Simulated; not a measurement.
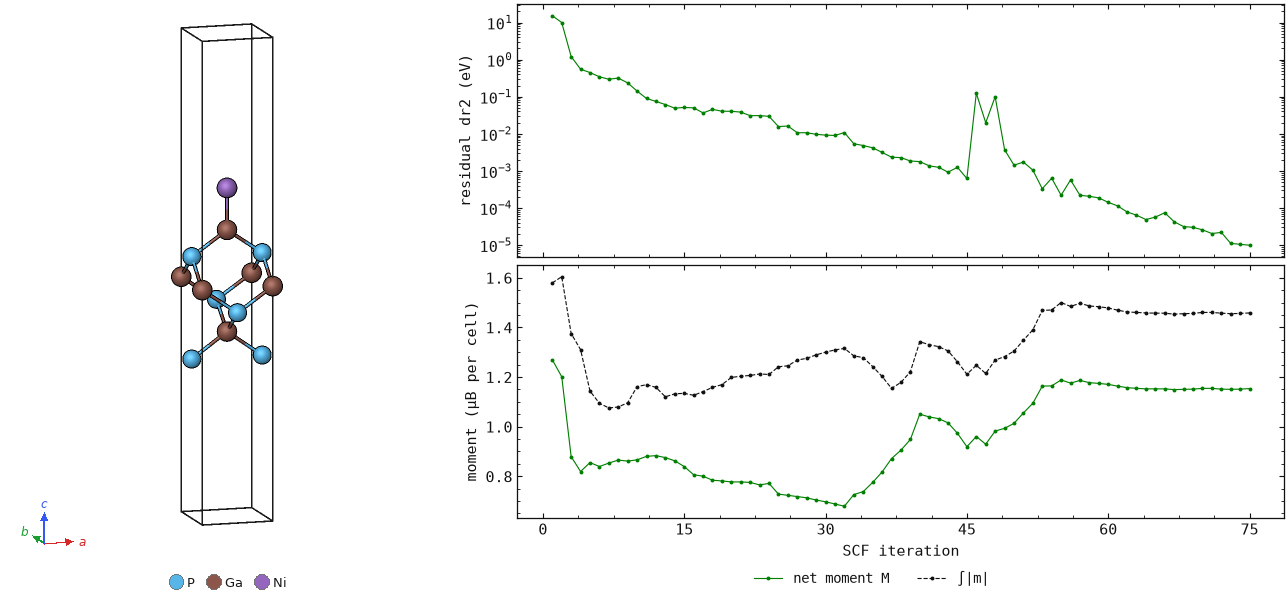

Beside the plot: the structure.

The plot shows the SCF iterations of a calculation: density residual dr2, magnetic moments. dr2 is the charge part; the magnetisation has a residual of its own.

Ga$_{3}$NiP$_{3}$ (slab, 7 atoms in the cell), run with an electronic-structure code.

```
crystal:
  lattice:
    - [3.8540855109, 0.0, 0.0]
    - [0.0, 3.8540855109, 0.0]
    - [0.0, 0.0, 25.813125]
  atoms:
    - { symbol: P, position: [0.0, 0.5, 0.3292898477] }
    - { symbol: Ga, position: [0.5, 0.5, 0.3820779157] }
    - { symbol: P, position: [0.5, 0.0, 0.4348659839] }
    - { symbol: Ga, position: [0.0, 0.0, 0.4855724247] }
    - { symbol: P, position: [0.0, 0.5, 0.5410986344] }
    - { symbol: Ga, position: [0.5, 0.5, 0.592209078] }
    - { symbol: Ni, position: [0.5, 0.5, 0.6790450001], spin: 2.0 }
  symmetry: { detect: false }
basis:
  ecutwfc: 500
kpoints:
  mp_grid: { grid: [7, 7, 1] }
hamiltonian:
  xc: r2scan
scf:
  occupations: { method: cold, width: 0.3 }
  mixing: { preconditioner: kerker }
output:
  forces: true
  eigenvalues: true
magnetization:
  spin_polarized: true
efield:
  axis: 3
  dipole_correction: true
  ramp_width: 0.04
```

Run as:
```bash
dft run input.yaml --threads 2 --pin off --max-ram 5120MiB --backend cpu --events-out ev --progress --plain --runs-dir out
```

**Did the calculation converge?**

It did not finish: the time limit cut it off after 75 iterations. The residual comes down slowly and unevenly, and has reached only 10⁻⁵ when the run stops.

**What is the residual at the start and at the end?**

It starts near 20 and ends near 10⁻⁵ eV.

**How do the moments develop?**

The net moment goes from 1.3 to 1.2 μB per cell, with excursions between 0.7 and 1.3 on the way, though in an unconverged run this needn't be final.

The run behind this (7 atoms in its input) was stopped at its time limit after 4.5 min of wall time on 2 threads of Intel Xeon 6975P-C (Granite Rapids), with a peak memory of 1.7 GiB. The host was shared with other jobs. The program was a development build.
